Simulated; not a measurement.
# Run report: C$_{2}$H$_{11}$AlSi, geometry relaxation (part 1 of 3)

- system: C$_{2}$H$_{11}$AlSi
- method: RKS PBE0-D4/def2-TZVP

The geometry is a transition state displaced along its imaginary mode. The reaction was set up to form Al1–Si7 and C2–H6 and to break Al1–C2 and H6–Si7 (atoms counted from 1 in the order of the input); sticks are drawn by distance alone. Figures and captions count atoms from 1; the log counts them from 0 in places.

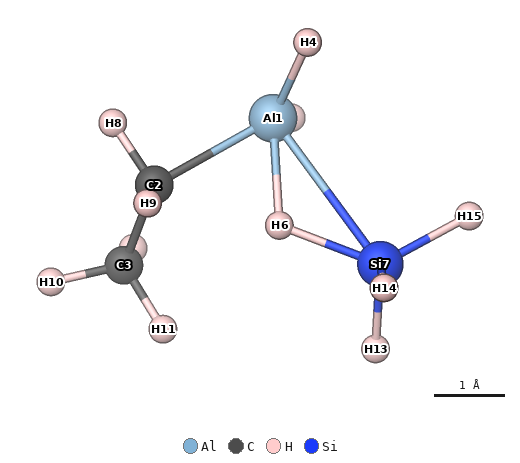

Fig. 1: The input geometry (ball-and-stick view, seen at a tilt; atoms are numbered from 1 in the order of the input). Sticks mark near contacts.

## Input
```yaml
crystal:
  periodic: [false, false, false]
  atoms:
    - {symbol: Al, position_ang: [-0.905130, 1.041244, 0.624612]}
    - {symbol: C, position_ang: [0.187633, -0.551024, 1.267186]}
    - {symbol: C, position_ang: [-0.017287, -1.883058, 0.548773]}
    - {symbol: H, position_ang: [-0.522236, 2.449203, 1.299421]}
    - {symbol: H, position_ang: [-2.339992, 0.613850, 0.052007]}
    - {symbol: H, position_ang: [0.377187, 0.481662, -0.331932]}
    - {symbol: Si, position_ang: [0.502107, 1.235223, -1.702097]}
    - {symbol: H, position_ang: [-0.294289, -0.535080, 2.249537]}
    - {symbol: H, position_ang: [1.266518, -0.350878, 1.419871]}
    - {symbol: H, position_ang: [0.359214, -2.720918, 1.146193]}
    - {symbol: H, position_ang: [0.489960, -1.937006, -0.426626]}
    - {symbol: H, position_ang: [-1.077346, -2.062071, 0.359661]}
    - {symbol: H, position_ang: [0.333149, 0.155540, -2.701220]}
    - {symbol: H, position_ang: [1.918098, 1.640380, -1.613514]}
    - {symbol: H, position_ang: [-0.277488, 2.422834, -2.191871]}
basis:
  gaussian: {orbitals: def2-TZVP}
hamiltonian: {xc: pbe0, dispersion: d4}
relax: {f_tol: 0.005, max_steps: 200}
```

Hardware: 8 threads of Arm Neoverse V1, 23 GiB of memory available, shared host.

Command:
```bash
dft run in.yaml --threads 8 --pin off --events-out ev --progress --plain --max-ram 19148MiB
```

## Log
```
Functional definition: PBE0
  name "PBE0"
  cite "Adamo & Barone, J. Chem. Phys. 110, 6158 (1999) doi:10.1063/1.478522"
  cite "Perdew, Burke & Ernzerhof, Phys. Rev. Lett. 77, 3865 (1996) doi:10.1103/PhysRevLett.77.3865"
  parent pbe
  parameter a = 0.25
  parameter kappa = 0.804
  parameter beta = 0.06672455060314922
  exchange = (1 - a)*pbe_x(kappa = kappa, mu = beta*pi^2/3) + a*exact_x
  correlation = pbe_c(beta = beta)
1391 factors; their error is unknown
mean field evaluation 1: about -16709.5549 eV, gradient 5.9e1 eV
mean field evaluation 2: about -16698.1809 eV, gradient 8.3e1 eV
mean field evaluation 4: about -16717.9914 eV, gradient 4.7e0 eV
mean field evaluation 8: about -16718.0426 eV, gradient 2.9e-2 eV
mean field evaluation 16: about -16718.0769 eV, gradient 3.0e-5 eV
mean field -16718.07686808 eV, -614.3779929824 hartree, gradient 3.0e-5 eV, S^2 0.000000; 0 other end points of the search recorded, 0 dependent functions left out
the calculation of the forces begins
reference -16718.07691002 eV, -614.3779945236 hartree; 25, 25 occupied and 177, 177 virtual orbitals, 1391 factors
relax step   1: F+E_penalty+E_count = -16718.33651840 eV  Δ(F+E_penalty+E_count) = +0.000e0 eV  max|allowed force component| = 1.066e0 eV/Å  Δτ_max = 0.0000 Å  (27 SCF iters, accepted)
these checks for a lower state are left out or cut short: starts, cluster_reference, orbital_swaps, neighbouring_geometries, increment
1391 factors; their error is unknown
mean field -16718.53800728 eV, -614.3949395354 hartree, gradient 5.9e-6 eV, S^2 0.000000; 0 other end points of the search recorded, 0 dependent functions left out
[... from here on the field's lines of each further geometry are left out, up to the last ...]
relax step   2: F+E_penalty+E_count = -16718.79285761 eV  Δ(F+E_penalty+E_count) = -4.563e-1 eV  max|allowed force component| = 1.137e0 eV/Å  Δτ_max = 0.1994 Å  (29 SCF iters, accepted)
relax step   3: F+E_penalty+E_count = -16719.07490987 eV  Δ(F+E_penalty+E_count) = -2.821e-1 eV  max|allowed force component| = 5.323e-1 eV/Å  Δτ_max = 0.1964 Å  (28 SCF iters, accepted)
relax step   4: F+E_penalty+E_count = -16719.14085999 eV  Δ(F+E_penalty+E_count) = -6.595e-2 eV  max|allowed force component| = 1.566e-1 eV/Å  Δτ_max = 0.1945 Å  (28 SCF iters, accepted)
relax step   5: F+E_penalty+E_count = -16719.15169003 eV  Δ(F+E_penalty+E_count) = -1.083e-2 eV  max|allowed force component| = 3.628e-2 eV/Å  Δτ_max = 0.0644 Å  (29 SCF iters, accepted)
relax step   6: F+E_penalty+E_count = -16719.16087894 eV  Δ(F+E_penalty+E_count) = -9.189e-3 eV  max|allowed force component| = 5.555e-2 eV/Å  Δτ_max = 0.0884 Å  (28 SCF iters, accepted)
relax step   7: F+E_penalty+E_count = -16719.16830178 eV  Δ(F+E_penalty+E_count) = -7.423e-3 eV  max|allowed force component| = 2.066e-1 eV/Å  Δτ_max = 0.1728 Å  (27 SCF iters, accepted)
relax step   8: F+E_penalty+E_count = -16719.17470432 eV  Δ(F+E_penalty+E_count) = -6.403e-3 eV  max|allowed force component| = 8.590e-2 eV/Å  Δτ_max = 0.0281 Å  (29 SCF iters, accepted)
relax step   9: F+E_penalty+E_count = -16719.17769328 eV  Δ(F+E_penalty+E_count) = -2.989e-3 eV  max|allowed force component| = 3.193e-2 eV/Å  Δτ_max = 0.0832 Å  (28 SCF iters, accepted)
relax step  10: F+E_penalty+E_count = -16719.18053953 eV  Δ(F+E_penalty+E_count) = -2.846e-3 eV  max|allowed force component| = 1.103e-1 eV/Å  Δτ_max = 0.1336 Å  (28 SCF iters, accepted)
relax step  11: F+E_penalty+E_count = -16719.18321269 eV  Δ(F+E_penalty+E_count) = -2.673e-3 eV  max|allowed force component| = 1.397e-1 eV/Å  Δτ_max = 0.0967 Å  (27 SCF iters, accepted)
relax step  12: F+E_penalty+E_count = -16719.18531358 eV  Δ(F+E_penalty+E_count) = -2.101e-3 eV  max|allowed force component| = 2.090e-1 eV/Å  Δτ_max = 0.1300 Å  (27 SCF iters, accepted)
relax step  13: F+E_penalty+E_count = -16719.19081329 eV  Δ(F+E_penalty+E_count) = -5.500e-3 eV  max|allowed force component| = 1.211e-1 eV/Å  Δτ_max = 0.0423 Å  (29 SCF iters, accepted)
relax step  14: F+E_penalty+E_count = -16719.19299637 eV  Δ(F+E_penalty+E_count) = -2.183e-3 eV  max|allowed force component| = 8.687e-2 eV/Å  Δτ_max = 0.0801 Å  (28 SCF iters, accepted)
relax step  15: F+E_penalty+E_count = -16719.19589055 eV  Δ(F+E_penalty+E_count) = -2.894e-3 eV  max|allowed force component| = 4.613e-2 eV/Å  Δτ_max = 0.0791 Å  (28 SCF iters, accepted)
relax step  16: F+E_penalty+E_count = -16719.19738374 eV  Δ(F+E_penalty+E_count) = -1.493e-3 eV  max|allowed force component| = 6.940e-2 eV/Å  Δτ_max = 0.1326 Å  (27 SCF iters, accepted)
relax step  17: F+E_penalty+E_count = -16719.19856187 eV  Δ(F+E_penalty+E_count) = -1.178e-3 eV  max|allowed force component| = 4.445e-2 eV/Å  Δτ_max = 0.0384 Å  (28 SCF iters, accepted)
relax step  18: F+E_penalty+E_count = -16719.19984817 eV  Δ(F+E_penalty+E_count) = -1.286e-3 eV  max|allowed force component| = 3.844e-2 eV/Å  Δτ_max = 0.0641 Å  (28 SCF iters, accepted)
relax step  19: F+E_penalty+E_count = -16719.20054467 eV  Δ(F+E_penalty+E_count) = -6.965e-4 eV  max|allowed force component| = 4.552e-2 eV/Å  Δτ_max = 0.1060 Å  (27 SCF iters, accepted)
relax step  20: F+E_penalty+E_count = -16719.20087603 eV  Δ(F+E_penalty+E_count) = -3.314e-4 eV  max|allowed force component| = 3.141e-2 eV/Å  Δτ_max = 0.0211 Å  (29 SCF iters, accepted)
relax step  21: F+E_penalty+E_count = -16719.20126281 eV  Δ(F+E_penalty+E_count) = -3.868e-4 eV  max|allowed force component| = 2.256e-2 eV/Å  Δτ_max = 0.0447 Å  (28 SCF iters, accepted)
relax step  22: F+E_penalty+E_count = -16719.20136473 eV  Δ(F+E_penalty+E_count) = -1.019e-4 eV  max|allowed force component| = 1.957e-2 eV/Å  Δτ_max = 0.0415 Å  (28 SCF iters, accepted)
relax step  23: F+E_penalty+E_count = -16719.20141137 eV  Δ(F+E_penalty+E_count) = -4.665e-5 eV  max|allowed force component| = 9.106e-3 eV/Å  Δτ_max = 0.0113 Å  (31 SCF iters, accepted)
relax step  24: F+E_penalty+E_count = -16719.20142971 eV  Δ(F+E_penalty+E_count) = -1.834e-5 eV  max|allowed force component| = 2.473e-3 eV/Å  Δτ_max = 0.0052 Å  (30 SCF iters, accepted)
relax step  25: F+E_penalty+E_count = -16719.20144191 eV  Δ(F+E_penalty+E_count) = -1.219e-5 eV  max|allowed force component| = 5.001e-3 eV/Å  Δτ_max = 0.0058 Å  (30 SCF iters, accepted)
relax step  26: F+E_penalty+E_count = -16719.20145189 eV  Δ(F+E_penalty+E_count) = -9.981e-6 eV  max|allowed force component| = 5.446e-3 eV/Å  Δτ_max = 0.0109 Å  (29 SCF iters, accepted)
the calculation of the forces begins
reference -16718.95345221 eV, -614.4102068550 hartree; 25, 25 occupied and 177, 177 virtual orbitals, 1391 factors
relax step  27: F+E_penalty+E_count = -16719.20145622 eV  Δ(F+E_penalty+E_count) = -4.330e-6 eV  max|allowed force component| = 4.626e-3 eV/Å  Δτ_max = 0.0057 Å  (30 SCF iters, accepted)
```

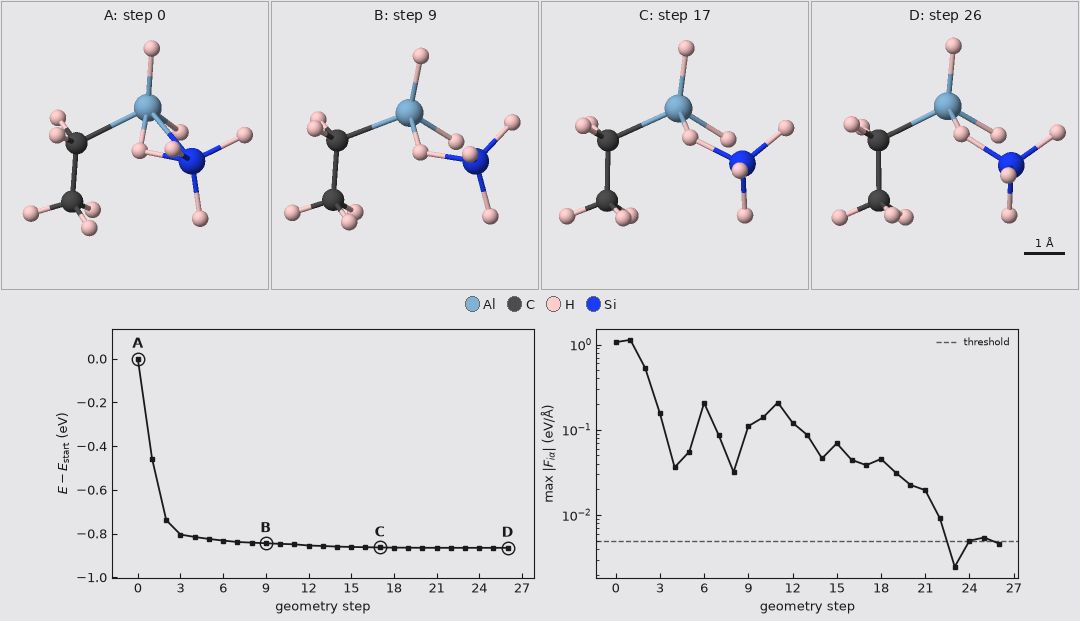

Fig. 2: Frames of the relaxation (ball-and-stick view, seen at a tilt) above the curves, on which the letters mark them (the first geometry is step 0 here and step 1 in the log).

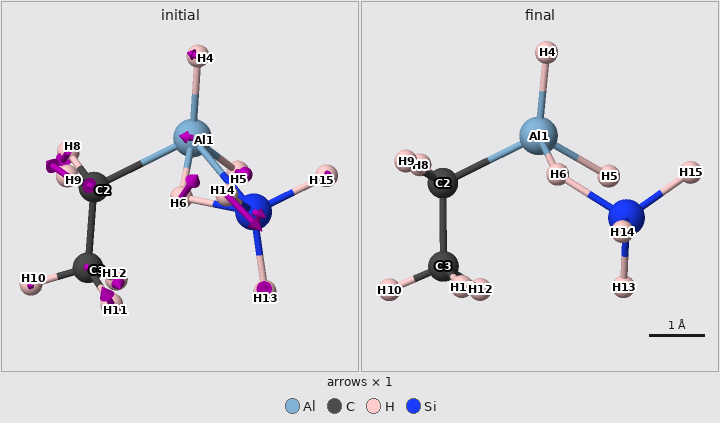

Fig. 3: Before (left) and after (right) the relaxation, at one scale (ball-and-stick view, seen at a tilt). The pink arrows give the displacements, at true length. After 26 geometry steps the energy has fallen by 0.865 eV. Largest force component: 1.1 eV/Å at the start, 0.0046 eV/Å at the end. H14 moves most after the best rigid fit: 0.95 Å. By element the largest moves are H 0.95 Å, C 0.42 Å, Si 0.27 Å, Al 0.27 Å. Among the contacts that change: Al1–Si7 2.726 → 3.044 Å, Al1–H6 1.695 → 1.994 Å, Al1–C2 2.035 → 1.965 Å, H6–Si7 1.569 → 1.516 Å. Among the angles that change: C2–Al1–H6 60.9° → 94.6°, H5–Al1–H6 112.8° → 92.3°, H6–Si7–H15 128.5° → 109.2°. (Atoms are counted from 1 in the order of the input.)

```
1391 factors; their error is unknown
mean field -16718.95340937 eV, -614.4102052808 hartree, gradient 8.3e-5 eV, S^2 0.000000; 1 other end points of the search recorded, 0 dependent functions left out
the calculation of the forces begins
reference -16718.95345221 eV, -614.4102068550 hartree; 25, 25 occupied and 177, 177 virtual orbitals, 1391 factors
Total energy: -16719.20149905 eV, -614.4193224084 hartree
Atom 0 at    -0.722090     0.965677     0.807486 Å, force    -0.001911     0.002198    -0.000982 eV/Å
Atom 1 at    -0.054530    -0.714623     1.578260 Å, force    -0.000582    -0.003703     0.001569 eV/Å
Atom 2 at     0.042967    -1.892332     0.610225 Å, force     0.001731     0.004626     0.003591 eV/Å
Atom 3 at    -0.471427     2.373258     1.509335 Å, force    -0.000107    -0.000949    -0.000703 eV/Å
Atom 4 at    -1.808950     0.898346    -0.367803 Å, force    -0.000040     0.000599     0.000263 eV/Å
Atom 5 at     0.783925     1.158455    -0.485345 Å, force     0.001131    -0.000058    -0.000213 eV/Å
Atom 6 at     0.488137     1.297106    -1.965313 Å, force     0.000703     0.001328     0.001287 eV/Å
Atom 7 at    -0.735390    -0.969615     2.403071 Å, force     0.000541    -0.000019    -0.000998 eV/Å
Atom 8 at     0.912495    -0.532638     2.061404 Å, force     0.000964    -0.000168    -0.000061 eV/Å
Atom 9 at     0.346591    -2.818138     1.109022 Å, force     0.000113    -0.001462     0.000827 eV/Å
Atom 10 at     0.775244    -1.704342    -0.181099 Å, force     0.000069     0.000114    -0.001646 eV/Å
Atom 11 at    -0.912319    -2.088694     0.115452 Å, force    -0.001783    -0.001263    -0.001731 eV/Å
Atom 12 at    -0.115605     0.043568    -2.460212 Å, force    -0.001122    -0.000830    -0.000659 eV/Å
Atom 13 at     1.836008     1.500644    -2.554334 Å, force     0.001053    -0.000231    -0.000542 eV/Å
Atom 14 at    -0.364958     2.483228    -2.180147 Å, force    -0.000762    -0.000184    -0.000001 eV/Å
Dipole moment:     0.182346    -0.075067    -0.263608 e Å
```

## Trajectory as extended XYZ (Å, eV, eV/Å), 27 frames, from step=1 to step=27
```
15
Properties=species:S:1:pos:R:3:forces:R:3 step=1 energy=-16718.33652
Al   -0.9051    1.0412    0.6246   -0.1184  -0.3780   0.8607
C     0.1876   -0.5510    1.2672   -0.0695   0.2938   0.1188
C    -0.0173   -1.8831    0.5488   -0.0386   0.0733   0.1806
H    -0.5222    2.4492    1.2994   -0.0645  -0.1645  -0.2958
H    -2.3400    0.6139    0.0520    0.2309   0.1795  -0.1022
H     0.3772    0.4817   -0.3319   -0.0497   0.3909  -0.6713
Si    0.5021    1.2352   -1.7021    0.3716   0.3014  -1.0663
H    -0.2943   -0.5351    2.2495    0.2374  -0.5452   0.4164
H     1.2665   -0.3509    1.4199   -0.5075   0.0609   0.0892
H     0.3592   -2.7209    1.1462   -0.0222  -0.0093  -0.0843
H     0.4900   -1.9370   -0.4266   -0.0457   0.1651   0.1816
H    -1.0773   -2.0621    0.3597   -0.0581  -0.0875  -0.0236
H     0.3331    0.1555   -2.7012    0.0077  -0.0621  -0.0093
H     1.9181    1.6404   -1.6135    0.1762   0.0395  -0.0388
H    -0.2775    2.4228   -2.1919   -0.0495  -0.2579   0.4443
15
Properties=species:S:1:pos:R:3:forces:R:3 step=2 energy=-16718.79286
Al   -0.9052    1.0002    0.6848   -0.0318  -0.4374   0.7278
C     0.1490   -0.5784    1.3596   -0.4202   0.2194   0.4028
C    -0.0346   -1.8794    0.5831    0.0747  -0.0074   0.0216
H    -0.5219    2.4419    1.2483   -0.0393   0.0162  -0.1563
H    -2.3089    0.6457    0.0155    0.0642   0.1321  -0.1021
H     0.3459    0.5488   -0.4297    0.2405   0.4942  -1.1366
Si    0.5530    1.2644   -1.8135    0.0217  -0.1154   0.1212
H    -0.2605   -0.6804    2.3819    0.2357  -0.2070  -0.0948
H     1.2162   -0.3391    1.4762   -0.1946   0.0179   0.0688
H     0.3691   -2.7410    1.1277   -0.0188   0.0192  -0.0681
H     0.4724   -1.8607   -0.3933   -0.0677   0.0739   0.1431
H    -1.0898   -2.0829    0.3827   -0.0176  -0.0345   0.0095
H     0.3564    0.1564   -2.7761    0.0344   0.0657  -0.0656
H     1.9716    1.6675   -1.6911    0.0275   0.0410  -0.1204
H    -0.3126    2.4369   -2.1561    0.0912  -0.2782   0.2492
```

Timing: the PBE0-D4/def2-TZVP run behind this (15 atoms in its input) took 54 s of wall time on 8 threads of Arm Neoverse V1. The machine was shared, and the program was a development build.
